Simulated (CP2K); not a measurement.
**CH2Cl2 (dichloromethane) at PBE0/TZV2P-MOLOPT-PBE0-GTH (core potential)**

What is the energy change on altering one bond length of CH2Cl2 (dichloromethane) at PBE0/TZV2P-MOLOPT-PBE0-GTH (core potential)? 

The calculation is run with CP2K 2026.2.

1 further run of the same task is left out (set aside as unsound or not needed).

**Experimental background.**

NIST CCCBDB quotes, for the gas: dipole moment 1.6 D.

The runs below are set against these values where they give the same quantity.

### Step 1. The structure to begin with

CH2Cl2: 5 atoms, total charge 0, spin state singlet. SMILES: `ClCCl`. The coordinates come from a PBE0-D4/def2-TZVP relaxation.

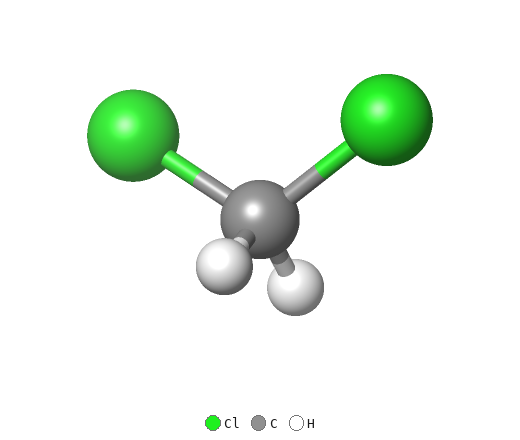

Viewed from a chosen angle; chlorine green, carbon grey, hydrogen white.

### Step 2. The energy at PBE0/TZV2P-MOLOPT-PBE0-GTH (core potential)

File molecule.xyz:

```xyz
5

Cl     1.630750    -0.338670     0.265360
C     -0.101090    -0.082670     0.062890
Cl    -0.474220     1.284450    -0.984760
H     -0.525010    -0.976700    -0.384090
H     -0.530410     0.113600     1.040610
```

File job.inp:

```
&GLOBAL
  PROJECT job
  RUN_TYPE ENERGY
  PRINT_LEVEL MEDIUM
&END GLOBAL

&FORCE_EVAL
  METHOD QS
  &DFT
    BASIS_SET_FILE_NAME BASIS_MOLOPT_UZH
    BASIS_SET_FILE_NAME BASIS_ADMM_UZH
    POTENTIAL_FILE_NAME POTENTIAL_UZH
    CHARGE 0
    MULTIPLICITY 1
    &QS
      METHOD GPW
      EPS_DEFAULT 1.0E-10
    &END QS
    &MGRID
      CUTOFF 400
      REL_CUTOFF 50
      NGRIDS 4
    &END MGRID
    ! cluster boundary conditions
    &POISSON
      PERIODIC NONE
      POISSON_SOLVER MULTIPOLE
    &END POISSON
    ! self-consistent field
    &SCF
      SCF_GUESS ATOMIC
      EPS_SCF 1.0E-06
      MAX_SCF 100
      ADDED_MOS 3
      &DIAGONALIZATION
        ALGORITHM STANDARD
      &END DIAGONALIZATION
      &MIXING
        METHOD DIRECT_P_MIXING
        ALPHA 0.4
      &END MIXING
    &END SCF
    &XC
      &XC_FUNCTIONAL
        &PBE
          SCALE_X 0.75
          SCALE_C 1.0
        &END PBE
      &END XC_FUNCTIONAL
      ! exact exchange
      &HF
        FRACTION 0.25
        &SCREENING
          EPS_SCHWARZ 1.0E-09
          SCREEN_ON_INITIAL_P F
        &END SCREENING
        &INTERACTION_POTENTIAL
          POTENTIAL_TYPE COULOMB
        &END INTERACTION_POTENTIAL
        &MEMORY
          MAX_MEMORY 1050
        &END MEMORY
      &END HF
    &END XC
    &AUXILIARY_DENSITY_MATRIX_METHOD
      ADMM_TYPE ADMMS
      EXCH_CORRECTION_FUNC PBEX
    &END AUXILIARY_DENSITY_MATRIX_METHOD
    ! extra output
    &PRINT
      &MOMENTS
        PERIODIC F
        REFERENCE COM
        MAX_MOMENT 1
      &END MOMENTS
      &MO ON
        ENERGIES T
        OCCUPATION_NUMBERS T
        NDIGITS 6
        &EACH
          QS_SCF 0
        &END EACH
        ADD_LAST NUMERIC
      &END MO
      &HIRSHFELD OFF
      &END HIRSHFELD
    &END PRINT
  &END DFT
  ! structure
  &SUBSYS
    &CELL
      ABC [angstrom] 9.2 9.3 9
      PERIODIC NONE
    &END CELL
    &TOPOLOGY
      COORD_FILE_NAME molecule.xyz
      COORD_FILE_FORMAT XYZ
      &CENTER_COORDINATES
      &END CENTER_COORDINATES
    &END TOPOLOGY
    &KIND Cl
      BASIS_SET ORB TZV2P-MOLOPT-PBE0-GTH-q7
      BASIS_SET AUX_FIT admm-tzp-q7
      POTENTIAL GTH-PBE0-q7
    &END KIND
    &KIND C
      BASIS_SET ORB TZV2P-MOLOPT-PBE0-GTH-q4
      BASIS_SET AUX_FIT admm-tzp-q4
      POTENTIAL GTH-PBE0-q4
    &END KIND
    &KIND H
      BASIS_SET ORB TZV2P-MOLOPT-PBE0-GTH-q1
      BASIS_SET AUX_FIT admm-tzp-q1
      POTENTIAL GTH-PBE0-q1
    &END KIND
  &END SUBSYS
&END FORCE_EVAL
```

Launch:

```console
$ OMP_NUM_THREADS=1 cp2k.psmp -i job.inp -o job.out
```

Standard output:

```text
CP2K| version string:                                       CP2K version 2026.2
[...]
 GLOBAL| Method name                                                        CP2K
[...]
 GLOBAL| Run type                                                         ENERGY
[...]
 DFT| Spin restricted Kohn-Sham (RKS) calculation                            RKS
 DFT| Multiplicity                                                             1
[...]
 DFT| Charge                                                                   0
[...]
 FUNCTIONAL| PBE:
 QS| Method:                                                                 GPW
[...]
 QS| Density cutoff [a.u.]:                                                200.0
[...]
 QS| Relative density cutoff [a.u.]:                                        25.0
[...]
                             - Atoms:                                          5
[...]
                             - Spherical basis functions:                    115
[...]
 Number of electrons:                                                         20
[...]
     1 P_Mix/Diag. 0.40E+00    2.2     1.13929569       -35.7574288754 -3.58E+01
[...]
    14 DIIS/Diag.  0.85E-06    1.7     0.00000043       -36.8719740288 -7.44E-12
  *** SCF run converged in    14 steps ***
[...]
  Overlap energy of the core charge distribution:               0.00000080103781
  Self energy of the core charge distribution:                -83.02276686213482
  Core Hamiltonian energy:                                     20.52082162249515
  Hartree energy:                                              33.90775080359805
  Exchange-correlation energy:                                 -6.38171621455229
  Hartree-Fock Exchange energy:                                -1.89606417926015
  Total energy:                                               -36.87197402881623
[...]
                     Mulliken Population Analysis
 #  Atom  Element  Kind  Atomic population                           Net charge
       1     Cl       1          7.178973                             -0.178973
       2     C        2          3.866750                              0.133250
       3     Cl       1          7.179925                             -0.179925
       4     H        3          0.887288                              0.112712
       5     H        3          0.887064                              0.112936
 # Total charge                             20.000000                  0.000000
[...]
  Dipole moment [Debye]
    X= -0.1141883E+01 Y= -0.9408696E+00 Z=  0.7198312E+00  Total=      1.6453843
 ENERGY| Total FORCE_EVAL ( QS ) energy [hartree]            -36.871974028816233
[...]
```

It took 25 s on 1 thread of Arm Neoverse V2, shared host; peak memory 0.85 GiB.

### Step 3. The distorted shape, same level

File mol.inp:

```
&GLOBAL
 PROJECT_NAME mol
 RUN_TYPE ENERGY
 PRINT_LEVEL MEDIUM
&END GLOBAL
&FORCE_EVAL
 METHOD Quickstep
 &DFT
  BASIS_SET_FILE_NAME BASIS_MOLOPT_UZH
  BASIS_SET_FILE_NAME BASIS_ADMM_UZH
  POTENTIAL_FILE_NAME POTENTIAL_UZH
  &QS
   METHOD GPW
   EPS_DEFAULT 1.0E-10
  &END QS
  &MGRID
   CUTOFF 400
   REL_CUTOFF 50
   NGRIDS 4
  &END MGRID
  &POISSON
   PERIODIC NONE
   POISSON_SOLVER MULTIPOLE
  &END POISSON
  &SCF
   SCF_GUESS ATOMIC
   EPS_SCF 1.0E-06
   MAX_SCF 80
   ADDED_MOS 3
   &DIAGONALIZATION
    ALGORITHM STANDARD
   &END DIAGONALIZATION
   &MIXING
    METHOD DIRECT_P_MIXING
    ALPHA 0.4
   &END MIXING
  &END SCF
  &XC
   &XC_FUNCTIONAL
    &PBE
     SCALE_X 0.75
     SCALE_C 1.0
    &END PBE
   &END XC_FUNCTIONAL
   &HF
    FRACTION 0.25
    &SCREENING
     EPS_SCHWARZ 1.0E-09
    &END SCREENING
    &MEMORY
     MAX_MEMORY 1050
    &END MEMORY
   &END HF
  &END XC
  &AUXILIARY_DENSITY_MATRIX_METHOD
   ADMM_TYPE ADMMS
   EXCH_CORRECTION_FUNC PBEX
  &END AUXILIARY_DENSITY_MATRIX_METHOD
  &PRINT
   &MOMENTS
    PERIODIC F
    REFERENCE COM
    MAX_MOMENT 1
   &END MOMENTS
   &MO ON
    ENERGIES T
    OCCUPATION_NUMBERS T
    NDIGITS 6
    &EACH
     QS_SCF 0
    &END EACH
    ADD_LAST NUMERIC
   &END MO
   &HIRSHFELD OFF
   &END HIRSHFELD
  &END PRINT
 &END DFT
 &SUBSYS
  &CELL
   ABC 9.3 9.9 9.5
   PERIODIC NONE
  &END CELL
  &COORD
   UNIT bohr
   Cl     3.4342276    -1.9317385     1.4913454
   C      0.1615243    -1.4479686     1.1087326
   Cl    -0.8961459     2.4272587    -1.8609267
   H     -0.6395684    -3.1374405     0.2640628
   H     -0.6497729    -1.0770721     2.9563556
  &END COORD
  &TOPOLOGY
   &CENTER_COORDINATES
   &END CENTER_COORDINATES
  &END TOPOLOGY
  &KIND Cl
   BASIS_SET ORB TZV2P-MOLOPT-PBE0-GTH-q7
   BASIS_SET AUX_FIT admm-tzp-q7
   POTENTIAL GTH-PBE0-q7
  &END KIND
  &KIND C
   BASIS_SET ORB TZV2P-MOLOPT-PBE0-GTH-q4
   BASIS_SET AUX_FIT admm-tzp-q4
   POTENTIAL GTH-PBE0-q4
  &END KIND
  &KIND H
   BASIS_SET ORB TZV2P-MOLOPT-PBE0-GTH-q1
   BASIS_SET AUX_FIT admm-tzp-q1
   POTENTIAL GTH-PBE0-q1
  &END KIND
 &END SUBSYS
&END FORCE_EVAL
```

Launch:

```console
$ OMP_NUM_THREADS=1 cp2k.psmp mol.inp > mol.out
```

Standard output:

```text
CP2K| version string:                                       CP2K version 2026.2
[...]
 GLOBAL| Method name                                                        CP2K
[...]
 GLOBAL| Run type                                                         ENERGY
[...]
 DFT| Spin restricted Kohn-Sham (RKS) calculation                            RKS
 DFT| Multiplicity                                                             1
[...]
 DFT| Charge                                                                   0
[...]
 FUNCTIONAL| PBE:
 QS| Method:                                                                 GPW
[...]
 QS| Density cutoff [a.u.]:                                                200.0
[...]
 QS| Relative density cutoff [a.u.]:                                        25.0
[...]
                             - Atoms:                                          5
[...]
                             - Spherical basis functions:                    115
[...]
 Number of electrons:                                                         20
[...]
     1 P_Mix/Diag. 0.40E+00    2.2     0.99939628       -35.8221626583 -3.58E+01
[...]
    21 DIIS/Diag.  0.43E-06    1.7     0.00000072       -36.7784061033 -2.13E-13
  *** SCF run converged in    21 steps ***
[...]
  Overlap energy of the core charge distribution:               0.00000079697608
  Self energy of the core charge distribution:                -83.02276686213482
  Core Hamiltonian energy:                                     20.10914491219512
  Hartree energy:                                              34.23128331695692
  Exchange-correlation energy:                                 -6.25050848164456
  Hartree-Fock Exchange energy:                                -1.84555978566550
  Total energy:                                               -36.77840610331675
[...]
                     Mulliken Population Analysis
 #  Atom  Element  Kind  Atomic population                           Net charge
       1     Cl       1          7.052352                             -0.052352
       2     C        2          3.933396                              0.066604
       3     Cl       1          7.301514                             -0.301514
       4     H        3          0.856453                              0.143547
       5     H        3          0.856285                              0.143715
 # Total charge                             20.000000                 -0.000000
[...]
  Dipole moment [Debye]
    X=  0.3968273E+00 Y= -0.3313995E+01 Z=  0.2542696E+01  Total=      4.1958716
 ENERGY| Total FORCE_EVAL ( QS ) energy [hartree]            -36.778406103316748
[...]
```

It took 37 s on 1 thread of Arm Neoverse V2, shared host; peak memory 0.85 GiB.

### Step 4. Outcome

At PBE0/TZV2P-MOLOPT-PBE0-GTH (core potential):

| quantity | value |
| --- | --- |
| first shape: total energy | -36.87197 Eh |
| first shape: dipole moment | 1.65 D |
| first shape: HOMO energy | -8.65 eV |
| first shape: LUMO energy | -0.03 eV |
| first shape: HOMO–LUMO gap | 8.62 eV |
| distorted shape: total energy | -36.77841 Eh |
| distorted shape: dipole moment | 4.20 D |
| distorted shape: HOMO energy | -8.15 eV |
| distorted shape: LUMO energy | -4.49 eV |
| distorted shape: HOMO–LUMO gap | 3.65 eV |
| energy change with the C2–Cl3 bond stretched from 1.762 to 2.643 Å | 2.546 eV |

What this shows: One bond (distorted shape) is far stretched, which a spin-restricted single reference describes badly; a broken-symmetry solution may lie lower. With the C2–Cl3 bond stretched from 1.762 to 2.643 Å the energy rises by 2.55 eV (59 kcal/mol). A restricted reference can't describe the breaking bond well at this length. Experiment gives 1.60 D for the dipole moment (NIST CCCBDB), so the computed value is 0.05 D (2.8 %) too high.
